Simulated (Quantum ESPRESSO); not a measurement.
# Soft modes of ZrO₂

ZrO₂, cubic, space group Fm3̄m (No. 225), with a = 5.024 Å. The phonons were computed with LDA in Quantum ESPRESSO by density-functional perturbation theory on 4 × 4 × 4 wavevectors, at the computed lattice constants.

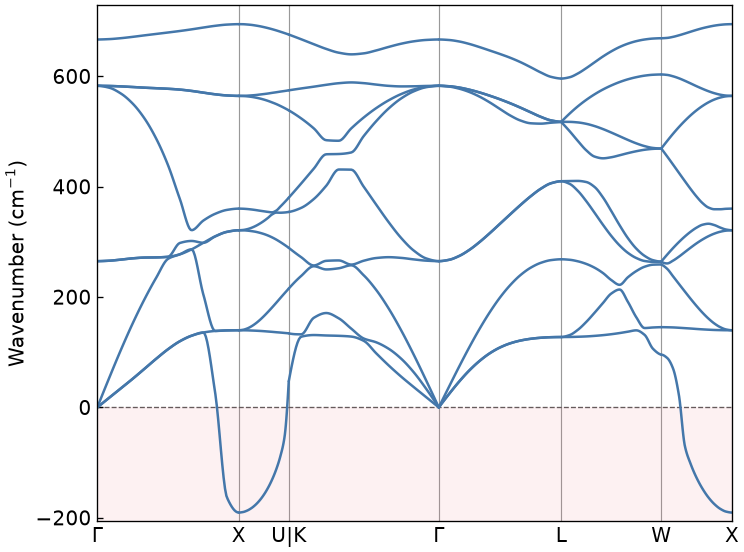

Imaginary frequencies are drawn below zero, as usual. One branch dips below zero; the softest mode has 191i cm⁻¹, at X. A static lattice of this kind isn't a minimum of the energy with LDA: displacing the atoms along the softest mode lowers it. Whether the structure survives at higher temperature isn't settled by this: that takes anharmonic calculations.

Pure ZrO₂ takes this form only at high temperature.

Wall times in the study that this comes from, which may hold more runs than are used here (LDA, ZrO2, 3 atoms, k-mesh 8×8×8, cutoff 84 Ry), on shared hosts:

| program | run | q-mesh | hardware | wall time |
| --- | --- | --- | --- | --- |
| Quantum ESPRESSO's pw.x | SCF | – | 4 MPI ranks of AMD EPYC 9R45 (Zen 5) | 4 s |
| Quantum ESPRESSO's ph.x | phonons by linear response | 4×4×4 | 4 MPI ranks of AMD EPYC 9R45 (Zen 5) | 25 min |
| Quantum ESPRESSO's matdyn.x | phonon dispersion | 4×4×4 | 1 thread of AMD EPYC 9R45 (Zen 5) | 0.59 s |

Each time is that of one step. Some steps read the files of earlier runs, which need not all be listed here.

[This study's Quantum ESPRESSO runs used version 7.5.]
